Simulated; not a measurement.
# TiSi: a test of stability by relaxation, part 2 of 2

The task, for TiSi: relax the cell and disturb the structure and relax it again.

DFT LDA, scalar-relativistic, plane waves, PAW. The steps go on from the part before.

## Step 4: The undisturbed cell

input.yaml

```yaml
crystal:
  lattice:
    - [0.0, 3.5724520426, 0.0]
    - [-3.7695186786, 0.0, 0.0]
    - [0.0, 0.0, 4.0875910432]
  atoms:
    - { symbol: Ti, position: [0.0, 0.0, 0.0507559076] }
    - { symbol: Ti, position: [0.5, 0.0, 0.5507559076] }
    - { symbol: Si, position: [0.0, 0.5, 0.5507440924] }
    - { symbol: Si, position: [0.5, 0.5, 0.0507440924] }
basis:
  ecutwfc: 420
kpoints:
  mp_grid: { grid: [10, 10, 8] }
hamiltonian:
  xc: lda
scf:
  occupations: { method: gaussian, width: 0.15 }
output:
  forces: true
  stress: true
  eigenvalues: true
```

Started as:

```bash
> dft run input.yaml --threads 1 --pin off --max-ram 2560MiB --backend cpu --events-out ev --progress --plain --runs-dir out
```

What it wrote, shortened:

```text
Warning: the atoms were moved onto the symmetric positions of the space group found under crystal.symmetry.tolerance 1.0e-5 (fractional; no operation is sought that the atoms, as they stand in a round, miss by more than twice it, and no atom is moved by as much as it), and the run uses [...]
Warning: RAYON_NUM_THREADS=1 ignored (pool sized by the plan → 1); use --threads N
[...]
Pseudopotentials: kind: paw
Pseudopotential: Ti, paw, valence charge 12, recommended cutoff 420 eV (normal), Ti.paw
Pseudopotential: Si, paw, valence charge 4, recommended cutoff 420 eV (normal), Si.paw
Functional definition: SPW92
[...]
Crystal: 4 atoms, lattice volume = 55.045 Å³
Basis set: ecut = 420 eV, 1063 PW (Γ)
Bands: 20, of which v1, the nominal top of the filled ones, is band 16 counted from 1 (15 counted from 0)
Symmetry: 16 space group operations
Space group: Cmmm (ITA 65), of the structure as read, at distance tolerance 3.8e-5 Å
k-points: 180 of 800
[...]
SCF iter   1: F=—  HF=-6120.442354 eV  |F-HF|=—  |Δ(HF+E_count)|=         —  Δρ=6.49e-3  dr2=1.41e-2  ethr=1.77e-3  ⟨swp⟩=5.1  Hψ=16467  notcnv=0
[...]
SCF iter   6: F=-6120.437955 eV  HF=-6120.437955 eV  |F-HF|=4.59e-9  |Δ(HF+E_count)|=   2.31e-8  Δρ=3.49e-6  dr2=8.50e-9  ethr=3.13e-10  ⟨swp⟩=4.9  Hψ=13841  notcnv=0
[...]
SCF converged after 6 iterations
Free energy (F): -6120.437955 eV
[...]
E sigma→0 (E₀):  -6120.425684 eV
Entropy (-TS):   -0.024543 eV (-6.136 meV/atom)
Fermi energy:    14.114429 eV
[...]
--- Forces (eV/Å), atoms counted from 1 ---
  atom   1  Ti     0.00000000     0.00000000     0.00000000
  atom   2  Ti     0.00000000    -0.00000000     0.00000000
  atom   3  Si     0.00000000     0.00000000     0.00000000
  atom   4  Si     0.00000000    -0.00000000     0.00000000
[...]
--- Stress (GPa, compression-positive) ---
       -0.022912       0.000000       0.000000
       -0.000000       0.264613       0.000000
        0.000000       0.000000      -0.382381
  P = ⅓ Tr σ = -0.0469 GPa (-0.469 kbar)
--- Band table (eV; the first three rows and the last of 180) ---
  k-point 0: bands = ["-41.9131", "-41.7211", "-18.7441", "-18.6567", "-18.6548", "-18.4735", "-18.1521", "-18.0307", "2.0015", "8.2453", "10.3643", "11.4683", "12.2853", "12.4459", "12.7097", "12.7936", "13.0427", "13.6107", "15.9011", "16.5271"]
[...]
```

Wall time 3.5 s (1 thread of AMD EPYC 9R45 (Zen 5), shared host); peak memory 0.48 GiB.

The cell is repeated 2 times, 4 atoms in all. Reference values: F = -6120.4380 eV; pressure -0.05 GPa; largest force 0.000 eV/Å; gap on the mesh none (metal).

## Step 5: Changing settings: mp_grid.shift [0.5, 0.5, 0.5], xc pbesol, dispersion d3bj, ecutwfc left out

Edit input.yaml of step 4 so:

```diff
@@ -10,8 +10,7 @@
     - { symbol: Si, position: [0.5, 0.5, 0.0507440924] }
-basis:
-  ecutwfc: 420
 kpoints:
-  mp_grid: { grid: [10, 10, 8] }
+  mp_grid: { grid: [10, 10, 8], shift: [0.5, 0.5, 0.5] }
 hamiltonian:
-  xc: lda
+  xc: pbesol
+  dispersion: d3bj
 scf:
@@ -20,3 +19,3 @@
   forces: true
+  eigenvalues: true
   stress: true
-  eigenvalues: true
```

Started as:

```bash
> dft run input.yaml --threads 1 --pin off --max-ram 2560MiB --backend cpu --events-out ev --progress --plain --runs-dir out
```

What it wrote, shortened:

```text
Warning: the atoms were moved onto the symmetric positions of the space group found under crystal.symmetry.tolerance 1.0e-5 (fractional; no operation is sought that the atoms, as they stand in a round, miss by more than twice it, and no atom is moved by as much as it), and the run uses [...]
Warning: RAYON_NUM_THREADS=1 ignored (pool sized by the plan → 1); use --threads N
[...]
[... 3 set-up lines as earlier in the session ...]
Functional definition: PBEsol
[...]
Crystal: 4 atoms, lattice volume = 55.045 Å³
Basis set: ecut = 420 eV, 1063 PW (Γ), exchange–correlation on 48×54×60 points (8 copies of the dense FFT grid, shifted against one another)
Bands: 20, of which v1, the nominal top of the filled ones, is band 16 counted from 1 (15 counted from 0)
[... 2 set-up lines as earlier in the session ...]
k-points: 100 of 800
[...]
SCF iter   6: F=-6195.511853 eV  HF=-6195.511853 eV  |F-HF|=7.39e-10  |Δ(HF+E_count)|=   1.00e-8  Δρ=2.20e-6  dr2=2.28e-9  ethr=2.25e-10  ⟨swp⟩=2.1  Hψ=6482  notcnv=0
[...]
SCF converged after 6 iterations
Free energy (F): -6195.511853 eV
[...]
E sigma→0 (E₀):  -6195.500571 eV
Entropy (-TS):   -0.022564 eV (-5.641 meV/atom)
Fermi energy:    14.263439 eV
[...]
--- Forces (eV/Å), atoms counted from 1 ---
  atom   1  Ti    -0.00000000     0.00000000     0.00000000
  atom   2  Ti    -0.00000000     0.00000000     0.00000000
  atom   3  Si     0.00000000     0.00000000     0.00000000
  atom   4  Si     0.00000000     0.00000000     0.00000000
[...]
--- Stress (GPa, compression-positive) ---
       -2.582745       0.000000       0.000000
       -0.000000      -2.409702       0.000000
        0.000000       0.000000      -2.767811
  P = ⅓ Tr σ = -2.5868 GPa (-25.868 kbar)
--- Band table (eV; the first three rows and the last of 100) ---
  k-point 0: bands = ["-42.0516", "-41.8699", "-18.6749", "-18.5943", "-18.5890", "-18.4200", "-18.1078", "-17.9877", "2.2185", "8.2861", "10.4724", "11.4005", "12.1520", "12.6047", "12.9925", "13.2563", "13.2978", "14.0080", "16.1130", "16.7569"]
[...]
```

Run time: 2.1 s. Hardware: 1 thread of AMD EPYC 9R45 (Zen 5), shared host; peak memory 0.45 GiB.

| run | ending | energy change | pressure (GPa) | gap (eV) | force (eV/Å) | cycles | time |
| --- | --- | --- | --- | --- | --- | --- | --- |
| step 4 | converged | - | 0.0 | 0.00 | 0.00 | 6 | 3.5 s |
| variant | converged | not comparable | -2.6 | 0.00 | 0.00 | 6 | 2.1 s |

Total energies don't compare across a change of functional; the pressure goes from 0.0 to -2.6 GPa. The k-point mesh and dispersion term changed too. Cost: 2.1 s against 3.5 s.

## Step 6: The disturbance

A zone-boundary wave of random shape, sigma 0.1 Å. Displacements in the unstrained cell, with the mean shift removed:

```
atom  ux (Å)  uy (Å)  uz (Å)
 Ti1   0.049   0.082  -0.097
 Ti2  -0.049  -0.082   0.097
 Si3   0.070  -0.094  -0.184
 Si4  -0.070   0.094   0.184
```

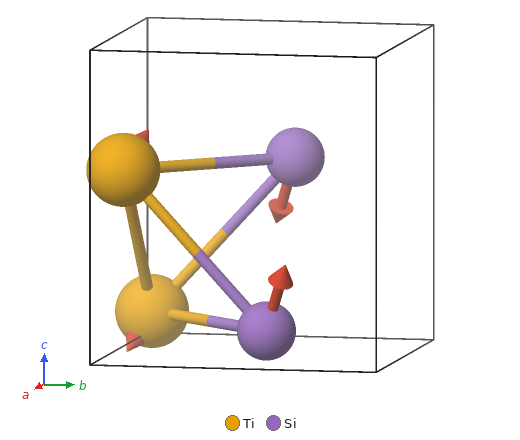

The displacements as arrows, enlarged. Each atom of the cell is drawn once.

## Step 7: The disturbed cell, one point

input.yaml

```yaml
crystal:
  lattice:
    - [0.0, 3.5724520426, 0.0]
    - [-3.7695186786, 0.0, 0.0]
    - [0.0, 0.0, 4.0875910432]
  atoms:
    - { symbol: Ti, position: [0.0229416321, -0.0129214415, 0.0269404578] }
    - { symbol: Ti, position: [0.4770583679, 0.0129214415, 0.5745595422] }
    - { symbol: Si, position: [-0.026195152, 0.4814983847, 0.5058187406] }
    - { symbol: Si, position: [0.526195152, 0.5185016153, 0.0956812594] }
basis:
  ecutwfc: 420
kpoints:
  mp_grid: { grid: [10, 10, 8] }
hamiltonian:
  xc: lda
scf:
  occupations: { method: gaussian, width: 0.15 }
output:
  forces: true
  stress: true
  eigenvalues: true
```

Started as:

```bash
> dft run input.yaml --threads 1 --pin off --max-ram 2560MiB --backend cpu --events-out ev --progress --plain --runs-dir out
```

What it wrote, shortened:

```text
Warning: RAYON_NUM_THREADS=1 ignored (pool sized by the plan → 1); use --threads N
[...]
[... 4 set-up lines as earlier in the session ...]
[...]
Crystal: 4 atoms, lattice volume = 55.045 Å³
Basis set: ecut = 420 eV, 1063 PW (Γ)
Bands: 20, of which v1, the nominal top of the filled ones, is band 16 counted from 1 (15 counted from 0)
Symmetry: 2 space group operations
Space group: P-1 (ITA 2), of the structure as read, at distance tolerance 3.8e-5 Å
k-points: 404 of 800
[...]
SCF iter   1: F=—  HF=-6119.927987 eV  |F-HF|=—  |Δ(HF+E_count)|=         —  Δρ=7.15e-3  dr2=2.98e-2  ethr=1.77e-3  ⟨swp⟩=5.1  Hψ=37919  notcnv=0
[...]
SCF iter   6: F=-6119.919908 eV  HF=-6119.919908 eV  |F-HF|=2.39e-8  |Δ(HF+E_count)|=   1.83e-7  Δρ=8.17e-6  dr2=4.44e-8  ethr=3.13e-10  ⟨swp⟩=5.6  Hψ=33829  notcnv=0
[...]
SCF converged after 6 iterations
Free energy (F): -6119.919908 eV
[...]
E sigma→0 (E₀):  -6119.905957 eV
Entropy (-TS):   -0.027901 eV (-6.975 meV/atom)
Fermi energy:    14.094827 eV
[...]
--- Forces (eV/Å), atoms counted from 1 ---
  atom   1  Ti    -1.07764555    -0.92443220     1.18153391
  atom   2  Ti     1.07764555     0.92443220    -1.18153391
  atom   3  Si    -0.94812713     0.87359457     0.96829352
  atom   4  Si     0.94812713    -0.87359457    -0.96829352
[...]
--- Stress (GPa, compression-positive) ---
       -1.807090      -0.141881       1.992144
       -0.141881       6.046968       1.446516
        1.992144       1.446513       6.032858
  P = ⅓ Tr σ = 3.4242 GPa (34.242 kbar)
--- Band table (eV; the first three rows and the last of 404) ---
  k-point 0: bands = ["-41.9070", "-41.6664", "-18.8085", "-18.6492", "-18.6267", "-18.4414", "-18.1167", "-17.9384", "1.8246", "8.3156", "10.3886", "11.4440", "11.7808", "11.9009", "12.5610", "13.2272", "13.4680", "13.6635", "15.8736", "16.3263"]
[...]
```

Run time: 7.7 s. Hardware: 1 thread of AMD EPYC 9R45 (Zen 5), shared host; peak memory 0.66 GiB.

## Step 8: Variant: mp_grid.shift [0.5, 0.5, 0.5], dr2_threshold 1.0e-05

Edit input.yaml of step 7 so:

```diff
@@ -13,3 +13,3 @@
 kpoints:
-  mp_grid: { grid: [10, 10, 8] }
+  mp_grid: { grid: [10, 10, 8], shift: [0.5, 0.5, 0.5] }
 hamiltonian:
@@ -18,5 +18,6 @@
   occupations: { method: gaussian, width: 0.15 }
+  convergence: { dr2_threshold: 1.0e-05 }
 output:
   forces: true
+  eigenvalues: true
   stress: true
-  eigenvalues: true
```

Started as:

```bash
> dft run input.yaml --threads 1 --pin off --max-ram 2560MiB --backend cpu --events-out ev --progress --plain --runs-dir out
```

What it wrote, shortened:

```text
Warning: scf.convergence.dr2_threshold = 1e-5 eV is looser than this run's default, which is 1e-7 eV or tighter. The error in the forces grows as the threshold's square root, so leave the key out unless less accurate forces are enough
Warning: output.stress: scf.convergence.dr2_threshold = 1e-5 eV is looser than the 4e-10 eV advised for a printed stress (1e-10 eV for each atom of the cell: 4). What an SCF threshold leaves in a stress goes as its square root, and in the free energy as the threshold itself, and one [...]
Warning: RAYON_NUM_THREADS=1 ignored (pool sized by the plan → 1); use --threads N
[...]
[... 4 set-up lines as earlier in the session ...]
[...]
Crystal: 4 atoms, lattice volume = 55.045 Å³
Basis set: ecut = 420 eV, 1063 PW (Γ)
Bands: 20, of which v1, the nominal top of the filled ones, is band 16 counted from 1 (15 counted from 0)
[... 2 set-up lines as earlier in the session ...]
k-points: 400 of 800
[...]
SCF iter   1: F=—  HF=-6119.928185 eV  |F-HF|=—  |Δ(HF+E_count)|=         —  Δρ=7.02e-3  dr2=2.74e-2  ethr=1.77e-3  ⟨swp⟩=5.1  Hψ=37626  notcnv=0
[...]
SCF iter   6: F=-6119.920854 eV  HF=-6119.920854 eV  |F-HF|=2.10e-8  |Δ(HF+E_count)|=   1.44e-7  Δρ=8.04e-6  dr2=4.09e-8  ethr=2.39e-9  ⟨swp⟩=2.3  Hψ=25242  notcnv=0
[...]
SCF converged after 6 iterations
Free energy (F): -6119.920854 eV
[...]
E sigma→0 (E₀):  -6119.906876 eV
Entropy (-TS):   -0.027957 eV (-6.989 meV/atom)
Fermi energy:    14.083315 eV
[...]
--- Forces (eV/Å), atoms counted from 1 ---
  atom   1  Ti    -1.08244853    -0.92468330     1.16524259
  atom   2  Ti     1.08244853     0.92468330    -1.16524259
  atom   3  Si    -0.94758405     0.87441631     0.97606033
  atom   4  Si     0.94758405    -0.87441631    -0.97606033
[...]
--- Stress (GPa, compression-positive) ---
       -1.794224      -0.107011       1.942855
       -0.107011       5.878915       1.486935
        1.942855       1.486932       5.988476
  P = ⅓ Tr σ = 3.3577 GPa (33.577 kbar)
--- Band table (eV; the first three rows and the last of 400) ---
  k-point 0: bands = ["-41.9053", "-41.6702", "-18.8137", "-18.6463", "-18.6111", "-18.4427", "-18.1360", "-17.9449", "1.9123", "8.1766", "10.3700", "11.2229", "11.5340", "12.0478", "12.8621", "13.1987", "13.5475", "13.8260", "15.8752", "16.3010"]
[...]
```

Wall time 8 s (1 thread of AMD EPYC 9R45 (Zen 5), shared host); peak memory 0.66 GiB.

| run | ending | energy change | pressure (GPa) | gap (eV) | force (eV/Å) | cycles | time |
| --- | --- | --- | --- | --- | --- | --- | --- |
| step 7 | converged | 0 | 3.4 | 0.00 | 1.85 | 6 | 7.7 s |
| variant | converged | -0.2 meV/atom | 3.4 | 0.00 | 1.84 | 6 | 8 s |

Changing the k-point mesh and convergence setting hardly moves the energy: -0.2 meV/atom.

## Step 9: Relaxing from there

Edit input.yaml of step 7 so:

```diff
@@ -22 +22,5 @@
   eigenvalues: true
+relax:
+  adjacent_minimum: "off"
+  f_tol: 0.01
+  max_steps: 80
```

Started as:

```bash
> dft run input.yaml --threads 1 --pin off --max-ram 2560MiB --backend cpu --events-out ev --progress --plain --runs-dir out
```

What it wrote, shortened:

```text
Warning: output.stress: scf.convergence.dr2_threshold = 1e-7 eV (the SCF's general default) is looser than the 4e-10 eV advised for a printed stress (1e-10 eV for each atom of the cell: 4). What an SCF threshold leaves in a stress goes as its square root, and in the free energy as the [...]
Warning: RAYON_NUM_THREADS=1 ignored (pool sized by the plan → 1); use --threads N
[...]
[... 4 set-up lines as earlier in the session ...]
[...]
Crystal: 4 atoms, lattice volume = 55.045 Å³
Basis set: ecut = 420 eV, 1063 PW (Γ)
Bands: 20, of which v1, the nominal top of the filled ones, is band 16 counted from 1 (15 counted from 0)
[... 2 set-up lines as earlier in the session ...]
k-points: 404 of 800
[...]
  atom   2  Ti     0.00033407     0.00019171     0.00017358
  atom   3  Si     0.00000941     0.00012412     0.00033624
  atom   4  Si    -0.00000941    -0.00012412    -0.00033624
[...]
--- Stress (GPa, compression-positive) ---
       -0.023164      -0.000000       0.000000
       -0.000000       0.264710       0.000000
        0.000000       0.000000      -0.382183
  P = ⅓ Tr σ = -0.0469 GPa (-0.469 kbar)
--- Band table (eV; the first three rows and the last of 404) ---
  k-point 0: bands = ["-41.9131", "-41.7212", "-18.7440", "-18.6567", "-18.6548", "-18.4735", "-18.1521", "-18.0307", "2.0015", "8.2453", "10.3643", "11.4683", "12.2853", "12.4459", "12.7096", "12.7936", "13.0427", "13.6107", "15.9011", "16.5271"]
[...]
--- Relaxed structure (5 steps of the walk, 5 accepted, 0 SCFs on fresh bases) ---
  F+E_penalty+E_count = -6120.43795493 eV   max|allowed force component| = 3.362e-4 eV/Å
  atoms:
    - { symbol: Ti, position: [5.24769061805248e-6, -4.773248127971078e-6, 0.05074950765445481] }
    - { symbol: Ti, position: [0.49999475230938195, 4.773248127971078e-6, 0.5507504923455451] }
    - { symbol: Si, position: [-6.904171620151684e-6, 0.5000019272601086, 0.5507330638690022] }
    - { symbol: Si, position: [0.5000069041716202, 0.4999980727398915, 0.05076693613099772] }
```

It took 40 s on 1 thread of AMD EPYC 9R45 (Zen 5), shared host; peak memory 0.69 GiB.

Relaxation path:

```csv
step,energy from step 1 (eV/cell),largest force component (eV/Å)
1,0.0000,1.1815
2,-0.3739,0.7475
3,-0.5180,0.0152
4,-0.5180,0.0152
5,-0.5180,0.0003
```

Step 1 is the start.

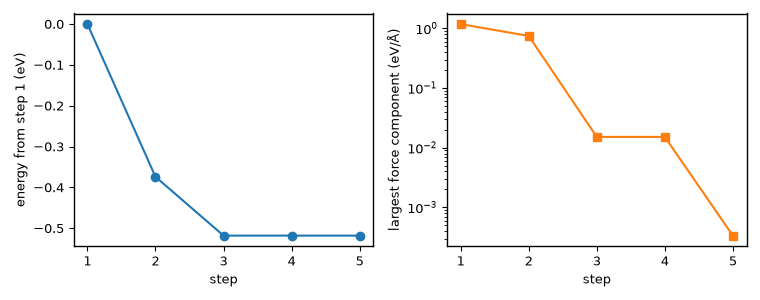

Energy and largest force along the relaxation.

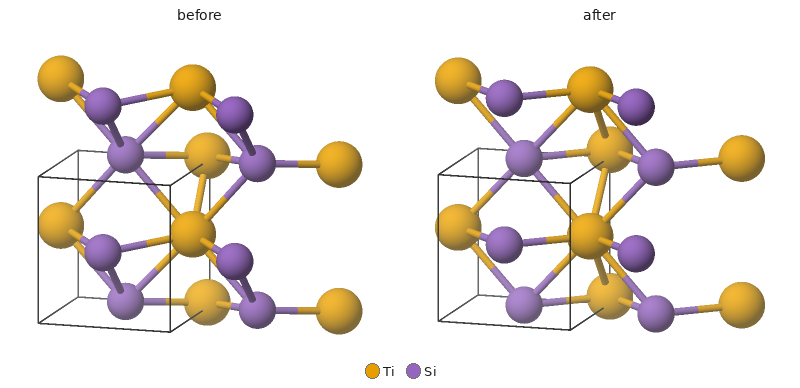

The structure before (left) and after (right) the relaxation, drawn at the same scale.

## Step 10: Results

The summary covers parts 1 to 2. Changes of volume or cell count from the first structure of part 1.

| quantity | value |
| --- | --- |
| relaxed cell (conventional) | a = 3.572 Å, b = 4.088 Å, c = 3.770 Å, α = 90.00°, β = 90.00°, γ = 90.00° |
| space group (0.01 Å) | Cmmm (No. 65) |
| volume | 13.76 Å³/atom |
| formation energy (elements from runs with the same settings, not shown) | -0.63 eV/atom |
| cost of the disturbance | 129.5 meV/atom |
| end of the relaxation, from the reference | +0.0 meV/atom |
| final space group | Cmmm (tolerance 0.05 Å; reference Cmmm) |
| step 5, run with mp_grid.shift [0.5, 0.5, 0.5], xc pbesol, dispersion d3bj, ecutwfc left out (against step 4) | converged; the pressure goes from 0.0 to -2.6 GPa |
| step 8, run with mp_grid.shift [0.5, 0.5, 0.5], dr2_threshold 1.0e-05 (against step 7) | -0.2 meV/atom |

The relaxed volume is 6.3 % smaller than at the start. The shape changed too: the edges of the input's cell moved by -0.8, -3.1, -3.1 %. The relaxation returns to the undisturbed structure, within 1.5 meV/atom: a sign of a true local minimum against this disturbance.
